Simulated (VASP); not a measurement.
# Polymorphs of HfO2

Wanted: relative energies and volumes of the phases of HfO2 at several levels. Phases are named by their space groups. The structure below is that of the P4_2/nmc phase.

Program: VASP 6.6.1. Level of theory: LDA; plane waves and PAW (Hf_sv_GW, O), in the first sound run; inputs show where later runs differ. Results are calculated unless marked as measured.

### 1. Starting point

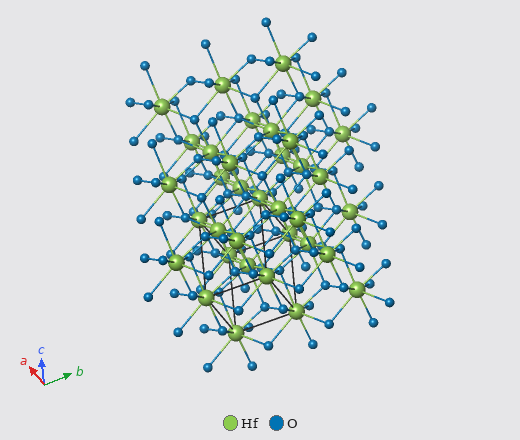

The cell as given, from a free direction (hafnium green, oxygen blue). 2×2×2 cells are drawn. Some periodic images of atoms are drawn too.

### 2. Relax the crystal, LDA

One member in full, the P4_2/nmc phase: cell and atoms relax with the symmetry of the start.

This step took 2 runs in a row; the last is shown.

Level: LDA; plane waves and PAW (Hf_sv_GW, O).

Contents of INCAR:

```
SYSTEM = HfO2
PREC = Accurate
ENCUT = 520
EDIFF = 1E-07
NELM = 120
ISMEAR = 0
SIGMA = 0.02
LREAL = .FALSE.
ALGO = Normal
GGA = CA
NBANDS = 30
LASPH = .TRUE.
LORBIT = 11
LWAVE = .FALSE.
LCHARG = .FALSE.
KPAR = 4
IBRION = 2
NSW = 60
ISIF = 3
EDIFFG = -0.01
POTIM = 0.4
```

Contents of POSCAR:

```
HfO2
1.0
    3.5375558708      0.0000000000      0.0000000000
    0.0000000000      3.5375558708      0.0000000000
    0.0000000000      0.0000000000      5.0897023209
Hf O
2 4
Direct
    0.5000000000      0.5000000000      0.5000000000
    0.0000000000      0.0000000000      0.0000000000
    0.0000000000      0.5000000000      0.7069542332
    0.5000000000      0.0000000000      0.7930457668
    0.5000000000      0.0000000000      0.2930457668
    0.0000000000      0.5000000000      0.2069542332
```

Contents of KPOINTS:

```
Automatic mesh
0
Gamma
7 7 5
0 0 0
```

The projector-augmented-wave data sets are Hf_sv_GW and O (LDA family, release 64).

Run with:

```console
$ mpirun -np 4 vasp_std
```

The program printed:

```text
[banner, memory and clock lines left out]
running    4 mpi-ranks, on    1 nodes
[...]
LDA part: xc-table for (Slater(with rela. corr.)+CA(PZ))
 , standard interpolation
 POSCAR, INCAR and KPOINTS ok, starting setup
[...]
entering main loop
       N       E                     dE             d eps       ncg     rms          rms(c)
DAV:   1     0.371122446915E+03    0.37112E+03   -0.28906E+04  1800   0.161E+03
DAV:   2    -0.630093106349E+02   -0.43413E+03   -0.42048E+03  2586   0.387E+02
DAV:   3    -0.850408542403E+02   -0.22032E+02   -0.21948E+02  2160   0.927E+01
DAV:   4    -0.852572237445E+02   -0.21637E+00   -0.21618E+00  2154   0.970E+00
[...]
DAV:  14    -0.716236038506E+02    0.17679E-05   -0.12677E-05  2236   0.219E-02    0.104E-02
DAV:  15    -0.716236039036E+02   -0.52989E-07   -0.10322E-06  1966   0.506E-03    0.872E-02
DAV:  16    -0.716236038737E+02    0.29911E-07   -0.11332E-07  1386   0.216E-03
   1 F= -.71623604E+02 E0= -.71623604E+02  d E =-.716236E+02
[...]
N       E                     dE             d eps       ncg     rms          rms(c)
DAV:   1    -0.716236682002E+02   -0.64297E-04   -0.50215E-03  1920   0.525E-01    0.111E-01
DAV:   2    -0.716236372376E+02    0.30963E-04   -0.94522E-05  2002   0.624E-02    0.147E-01
DAV:   3    -0.716236324457E+02    0.47919E-05   -0.29961E-06  2318   0.117E-02    0.993E-02
DAV:   4    -0.716236246152E+02    0.78304E-05   -0.13539E-05  2176   0.268E-02    0.741E-03
DAV:   5    -0.716236245489E+02    0.66370E-07   -0.87326E-07  2076   0.623E-03
   2 F= -.71623625E+02 E0= -.71623625E+02  d E =-.206751E-04
 trial-energy change:   -0.000021  1 .order   -0.000021   -0.000035   -0.000007
 step:   1.2527(harm=  1.2527)  dis= 0.00026  next Energy=   -71.623626 (dE=-0.217E-04)
 reached required accuracy - stopping structural energy minimisation
```

It took 52 s on 4 MPI ranks of Intel Xeon Platinum 8259CL at 2.50GHz (Skylake/Cascade Lake), shared host; peak memory 0.73 GiB.

The logs omit lines about the potential files and the build; timing stands in the text.

Parts of OUTCAR (step 2):

```text
  Total        0.0098007      0.0098007      0.0022138      0.0000000      0.0000000      0.0000000
  in kB        0.2465877      0.2465877      0.0557006      0.0000000      0.0000000      0.0000000
  external PRESSURE =       0.1829587 kB  Pullay stress =       0.0000000 kB

 POSITION                                       TOTAL-FORCE (eV/Angst)
 -----------------------------------------------------------------------------------
      1.76894      1.76894      2.54378        -0.000000      0.000000      0.000000
      3.53789      3.53789      0.00000        -0.000000     -0.000000      0.000000
      0.00000      1.76894      3.59689         0.000000     -0.000000      0.007230
      1.76894      3.53789      4.03446        -0.000000      0.000000     -0.007230
      1.76894      3.53789      1.49068        -0.000000      0.000000     -0.007230
      3.53789      1.76894      1.05310         0.000000     -0.000000      0.007230
 -----------------------------------------------------------------------------------
    total drift:                                0.000000      0.000000      0.000000

  FREE ENERGIE OF THE ION-ELECTRON SYSTEM (eV)
  ---------------------------------------------------
  free  energy   TOTEN  =       -71.6236245489 eV

  energy  without entropy=      -71.6236245489  energy(sigma->0) =      -71.62362455

 reached required accuracy - stopping structural energy minimisation

[... 3 further parts left out ...]
[key lines of the parts left out:]
E-fermi :   6.3006
```

Read from the output:

- energy(sigma→0) of the program: -71.6236 eV
- stress, compression positive: xx, yy, zz 0.02, 0.02, 0.01 GPa
- volume: 63.679 Å³
- ionic steps: 2

### 3. Energy at another level, r2SCAN

The relaxed cell is held, and its energy is taken at another level.

Level: r2SCAN; plane waves and PAW (Hf_sv_GW, O).

Contents of INCAR:

```
SYSTEM = HfO2
PREC = Accurate
ENCUT = 520
EDIFF = 1E-06
NELM = 100
ISMEAR = 0
SIGMA = 0.02
LREAL = .FALSE.
ALGO = Normal
METAGGA = R2SCAN
LASPH = .TRUE.
NBANDS = 30
LORBIT = 11
LWAVE = .FALSE.
LCHARG = .FALSE.
KPAR = 4
```

Contents of POSCAR:

```
HfO2
1.0
    3.5378876475      0.0000000000      0.0000000000
    0.0000000000      3.5378876475      0.0000000000
    0.0000000000      0.0000000000      5.0875680146
Hf O
2 4
Direct
    0.5000000000      0.5000000000      0.5000000000
    0.0000000000      0.0000000000      0.0000000000
    0.0000000000      0.5000000000      0.7069955528
    0.5000000000      0.0000000000      0.7930044472
    0.5000000000      0.0000000000      0.2930044472
    0.0000000000      0.5000000000      0.2069955528
```

KPOINTS is that of step 2.

Run with:

```console
$ mpirun -np 4 vasp_std
```

The program printed:

```text
[banner, memory and clock lines left out]
running    4 mpi-ranks, on    1 nodes
[...]
|                                                                             |
|               ----> ADVICE to this user running VASP <----                  |
|                                                                             |
|     You enforced a specific xc type in the INCAR file but a different       |
|     [... a line on the potential file left out ...]
|     I HOPE YOU KNOW WHAT YOU ARE DOING!                                     |
|                                                                             |

 LDA part: xc-table for (None), standard interpolation
 POSCAR, INCAR and KPOINTS ok, starting setup
[...]
entering main loop
       N       E                     dE             d eps       ncg     rms          rms(c)
DAV:   1    -0.172997599269E+04   -0.17300E+04   -0.29908E+04  1800   0.166E+03
DAV:   2    -0.218463097659E+04   -0.45465E+03   -0.44122E+03  2566   0.404E+02
DAV:   3    -0.220709099215E+04   -0.22460E+02   -0.22371E+02  2160   0.956E+01
DAV:   4    -0.220726602257E+04   -0.17503E+00   -0.17476E+00  2142   0.916E+00
[...]
DAV:  15    -0.217942342803E+04    0.47478E-04   -0.11907E-04  2112   0.566E-02    0.470E-02
DAV:  16    -0.217942342233E+04    0.57029E-05   -0.13964E-05  2358   0.198E-02    0.250E-02
DAV:  17    -0.217942342172E+04    0.60958E-06   -0.26009E-06  1808   0.823E-03
   1 F= -.21794234E+04 E0= -.21794234E+04  d E =-.121729E-19
```

It took 2.4 min on 4 MPI ranks; peak memory 0.81 GiB.

From OUTCAR (step 3):

```text
  Total        3.1412778      3.1412778      3.1346297      0.0000000      0.0000000     -0.0000000
  in kB       79.0348491     79.0348491     78.8675810      0.0000000      0.0000000     -0.0000000
  external PRESSURE =      78.9790931 kB  Pullay stress =       0.0000000 kB

 POSITION                                       TOTAL-FORCE (eV/Angst)
 -----------------------------------------------------------------------------------
      1.76894      1.76894      2.54378        -0.000000     -0.000000     -0.000000
      0.00000      0.00000      0.00000        -0.000000     -0.000000     -0.000000
      0.00000      1.76894      3.59689        -0.000000     -0.000000      0.011554
      1.76894      0.00000      4.03446        -0.000000     -0.000000     -0.011554
      1.76894      0.00000      1.49068         0.000000     -0.000000     -0.011554
      0.00000      1.76894      1.05310        -0.000000      0.000000      0.011554
 -----------------------------------------------------------------------------------
    total drift:                                0.000000      0.000000      0.000000

  FREE ENERGIE OF THE ION-ELECTRON SYSTEM (eV)
  ---------------------------------------------------
  free  energy   TOTEN  =     -2179.4234217218 eV

  energy  without entropy=    -2179.4234217218  energy(sigma->0) =    -2179.42342172

[... 1 part as in an earlier step ...]

[... 2 further parts left out ...]
[key lines of the parts left out:]
E-fermi :   6.2914
```

This run gave:

- energy(sigma→0) of the program: -2179.4234 eV
- stress, compression positive: xx, yy, zz 7.90, 7.90, 7.89 GPa

The run ends at a pressure of 7.90 GPa, with forces up to 0.012 eV/Å.

### 4. Energy at another level, r2SCAN+rVV10

The relaxed cell is held, and its energy is taken at another level.

Level: r2SCAN with rVV10; plane waves and PAW (Hf_sv_GW, O).

Changes to INCAR since step 3:

```diff
@@ -10,2 +10,6 @@
 METAGGA = R2SCAN
+LUSE_VDW = .TRUE.
+IVDW_NL = 2
+BPARAM = 11.95
+CPARAM = 0.0093
 LASPH = .TRUE.
```

POSCAR is that of step 3.

KPOINTS is that of step 3.

Run with:

```console
$ mpirun -np 4 vasp_std
```

The program printed:

```text
[banner, memory and clock lines left out]
running    4 mpi-ranks, on    1 nodes
[...]
|                                                                             |
|               ----> ADVICE to this user running VASP <----                  |
|                                                                             |
|     You have switched on vdW-DFT.                                           |
|     This routine was written and supplied by Jiri Klimes. We recommend      |
|     that you carefully read and cite the following publications:            |
|       J. Klimes, D.R. Bowler, A. Michelides                                 |
|          J. Phys.: Cond Matt. 22 022201 (2010)                              |
|       J. Klimes, D.R. Bowler, A. Michelides                                 |
|          Phys. Rev. B. 83, 195131 (2011)                                    |
|     and references therein.                                                 |
|                                                                             |

 [... a notice as in an earlier step ...]

 LDA part: xc-table for (None), standard interpolation
 POSCAR, INCAR and KPOINTS ok, starting setup
[...]
entering main loop
       N       E                     dE             d eps       ncg     rms          rms(c)
Total rVV10 correction in eV:      1.2868533    58.8723078
Total rVV10 correction in eV:      1.2868533    58.8723078
Total rVV10 correction in eV:      1.2868533    58.8723078
Total rVV10 correction in eV:      1.2868533    58.8723078
DAV:   1    -0.172902710486E+04   -0.17290E+04   -0.29890E+04  1800   0.166E+03
DAV:   2    -0.218312875194E+04   -0.45410E+03   -0.44065E+03  2566   0.404E+02
DAV:   3    -0.220557389054E+04   -0.22445E+02   -0.22356E+02  2160   0.955E+01
DAV:   4    -0.220574844719E+04   -0.17456E+00   -0.17429E+00  2142   0.915E+00
DAV:   5    -0.220575095968E+04   -0.25125E-02   -0.25117E-02  2118   0.978E-01    0.573E+01
Total rVV10 correction in eV:      1.3767778    58.8723074
Total rVV10 correction in eV:      1.3767778    58.8723074
Total rVV10 correction in eV:      1.3767778    58.8723074
Total rVV10 correction in eV:      1.3767778    58.8723074
DAV:   6    -0.217746837413E+04    0.28283E+02   -0.39645E+01  2104   0.352E+01    0.419E+01
Total rVV10 correction in eV:      1.3967066    58.8723074
Total rVV10 correction in eV:      1.3967066    58.8723074
Total rVV10 correction in eV:      1.3967066    58.8723074
Total rVV10 correction in eV:      1.3967066    58.8723074
DAV:   7    -0.217801486278E+04   -0.54649E+00   -0.59206E+00  2394   0.131E+01    0.338E+01
Total rVV10 correction in eV:      1.4124293    58.8723073
Total rVV10 correction in eV:      1.4124293    58.8723073
Total rVV10 correction in eV:      1.4124293    58.8723073
Total rVV10 correction in eV:      1.4124293    58.8723073
DAV:   8    -0.217861958173E+04   -0.60472E+00   -0.61111E+00  2020   0.150E+01    0.308E+01
Total rVV10 correction in eV:      1.4094415    58.8723074
Total rVV10 correction in eV:      1.4094415    58.8723074
Total rVV10 correction in eV:      1.4094415    58.8723074
Total rVV10 correction in eV:      1.4094415    58.8723074
DAV:   9    -0.217802448182E+04    0.59510E+00   -0.38027E+00  2014   0.113E+01    0.717E+00
Total rVV10 correction in eV:      1.4101219    58.8723073
Total rVV10 correction in eV:      1.4101219    58.8723073
Total rVV10 correction in eV:      1.4101219    58.8723073
Total rVV10 correction in eV:      1.4101219    58.8723073
DAV:  10    -0.217802272927E+04    0.17525E-02   -0.68262E-02  2114   0.155E+00    0.500E+00
Total rVV10 correction in eV:      1.4098047    58.8723073
Total rVV10 correction in eV:      1.4098047    58.8723073
Total rVV10 correction in eV:      1.4098047    58.8723073
Total rVV10 correction in eV:      1.4098047    58.8723073
DAV:  11    -0.217801523560E+04    0.74937E-02   -0.10335E-02  2062   0.609E-01    0.313E+00
Total rVV10 correction in eV:      1.4095883    58.8723073
Total rVV10 correction in eV:      1.4095883    58.8723073
Total rVV10 correction in eV:      1.4095883    58.8723073
Total rVV10 correction in eV:      1.4095883    58.8723073
DAV:  12    -0.217801321299E+04    0.20226E-02   -0.22070E-02  2088   0.781E-01    0.101E+00
Total rVV10 correction in eV:      1.4089645    58.8723073
Total rVV10 correction in eV:      1.4089645    58.8723073
Total rVV10 correction in eV:      1.4089645    58.8723073
Total rVV10 correction in eV:      1.4089645    58.8723073
DAV:  13    -0.217801309328E+04    0.11971E-03   -0.47188E-04  2096   0.174E-01    0.729E-01
Total rVV10 correction in eV:      1.4088238    58.8723073
Total rVV10 correction in eV:      1.4088238    58.8723073
Total rVV10 correction in eV:      1.4088238    58.8723073
Total rVV10 correction in eV:      1.4088238    58.8723073
DAV:  14    -0.217801295829E+04    0.13499E-03   -0.22408E-04  2130   0.845E-02    0.244E-01
Total rVV10 correction in eV:      1.4088459    58.8723073
Total rVV10 correction in eV:      1.4088459    58.8723073
Total rVV10 correction in eV:      1.4088459    58.8723073
Total rVV10 correction in eV:      1.4088459    58.8723073
DAV:  15    -0.217801291221E+04    0.46085E-04   -0.11506E-04  2094   0.556E-02    0.363E-02
Total rVV10 correction in eV:      1.4088337    58.8723073
Total rVV10 correction in eV:      1.4088337    58.8723073
Total rVV10 correction in eV:      1.4088337    58.8723073
Total rVV10 correction in eV:      1.4088337    58.8723073
DAV:  16    -0.217801290636E+04    0.58471E-05   -0.14463E-05  2344   0.199E-02    0.282E-02
Total rVV10 correction in eV:      1.4088398    58.8723073
Total rVV10 correction in eV:      1.4088398    58.8723073
Total rVV10 correction in eV:      1.4088398    58.8723073
Total rVV10 correction in eV:      1.4088398    58.8723073
DAV:  17    -0.217801290584E+04    0.51566E-06   -0.23163E-06  1784   0.781E-03
Total rVV10 correction in eV:      1.4088213    58.8723073
Total rVV10 correction in eV:      1.4088213    58.8723073
Total rVV10 correction in eV:      1.4088213    58.8723073
Total rVV10 correction in eV:      1.4088213    58.8723073
Total rVV10 correction in eV:      1.4088190    58.8723073
Total rVV10 correction in eV:      1.4088190    58.8723073
Total rVV10 correction in eV:      1.4088190    58.8723073
Total rVV10 correction in eV:      1.4088190    58.8723073
   1 F= -.21780129E+04 E0= -.21780129E+04  d E =-.569997E-25
```

Wall time 4.2 min (4 MPI ranks); peak memory 1.3 GiB.

From OUTCAR (step 4):

```text
  LATTYP: Found a simple tetragonal cell.
 ALAT       =     3.5378876475
 C/A-ratio  =     1.4380241889

 Subroutine GETGRP returns: Found 16 space group operations
 (whereof  8 operations were pure point group operations)

The static configuration has the point symmetry D_2d.
 The point group associated with its full space group is D_4h.

 Found     30 irreducible k-points:

   dimension x,y,z NGX =    28 NGY =   28 NGZ =   40
   dimension x,y,z NGXF=    56 NGYF=   56 NGZF=   80

   ENCUT  =  520.0 eV  38.22 Ry    6.18 a.u.   6.58  6.58  9.46*2*pi/ulx,y,z

   NELECT =      48.0000    total number of electrons

 E-fermi :   6.2948

 k-point     1 :       0.0000    0.0000    0.0000
  band No.  band energies     occupation
    ...
     20       4.8956      2.00000
     21       5.8254      2.00000
     22       6.0653      2.00000
     23       6.0805      2.00000
     24       6.0805      2.00000
     25      11.3800      0.00000
     26      11.4053      0.00000
     27      12.4038      0.00000
     28      12.9917      0.00000
     29      13.4688      0.00000
    ...

 k-point     2 :       0.1429    0.0000    0.0000
  band No.  band energies     occupation
    ...
     20       4.7970      2.00000
     21       5.6008      2.00000
     22       5.6869      2.00000
     23       6.0603      2.00000
     24       6.1001      2.00000
     25      11.6186      0.00000
     26      11.7555      0.00000
     27      12.3502      0.00000
     28      12.9752      0.00000
     29      13.9883      0.00000
    ...

  Total        2.4823882      2.4823882      2.4600969      0.0000000      0.0000000      0.0000000
  in kB       62.4571228     62.4571228     61.8962723      0.0000000      0.0000000      0.0000000
  external PRESSURE =      62.2701727 kB  Pullay stress =       0.0000000 kB

 POSITION                                       TOTAL-FORCE (eV/Angst)
 -----------------------------------------------------------------------------------
      1.76894      1.76894      2.54378         0.000000      0.000000      0.000000
      0.00000      0.00000      0.00000        -0.000000     -0.000000      0.000000
      0.00000      1.76894      3.59689        -0.000000      0.000000      0.021302
      1.76894      0.00000      4.03446         0.000000      0.000000     -0.021302
      1.76894      0.00000      1.49068         0.000000      0.000000     -0.021302
      0.00000      1.76894      1.05310         0.000000      0.000000      0.021302
 -----------------------------------------------------------------------------------
    total drift:                                0.000000      0.000000      0.000000

  FREE ENERGIE OF THE ION-ELECTRON SYSTEM (eV)
  ---------------------------------------------------
  free  energy   TOTEN  =     -2178.0129058444 eV

  energy  without entropy=    -2178.0129058444  energy(sigma->0) =    -2178.01290584

 total charge
# of ion       s       p       d       f       tot
--------------------------------------------------
    1        3.085   6.052   1.150   0.144  10.431
    2        3.085   6.052   1.150   0.144  10.431
    3        1.571   3.604   0.000   0.000   5.175
    4        1.571   3.604   0.000   0.000   5.175
    5        1.571   3.604   0.000   0.000   5.175
    6        1.571   3.604   0.000   0.000   5.175
--------------------------------------------------
tot         12.453  26.518   2.299   0.289  41.559

[... 2 parts as in an earlier step ...]

[... 7 further parts left out ...]
```

This run gave:

| Property | Result |
| --- | --- |
| energy(sigma→0) of the program | -2178.0129 eV |
| stress, compression positive | xx, yy, zz 6.25, 6.25, 6.19 GPa |

The run ends at a pressure of 6.23 GPa, with forces up to 0.021 eV/Å.

(Part 1 of 2 ends here.)

[Lines on the potential files, build, host, timing and source positions are cut from VASP's logs without a mark.]

[Logs are printed without paths, hosts, clocks, repeated set-up lines and the standing remarks that a program may print on its own settings, such as how far it seeks lower states.]

[Hosts, paths, dates, database ids (printed as entryN), source tags and the programs' standing remarks are cut or masked in the printed files.]

[In band tables of VASP the shares of atoms and orbitals are scaled to a sum of 1 inside the atoms' spheres.]
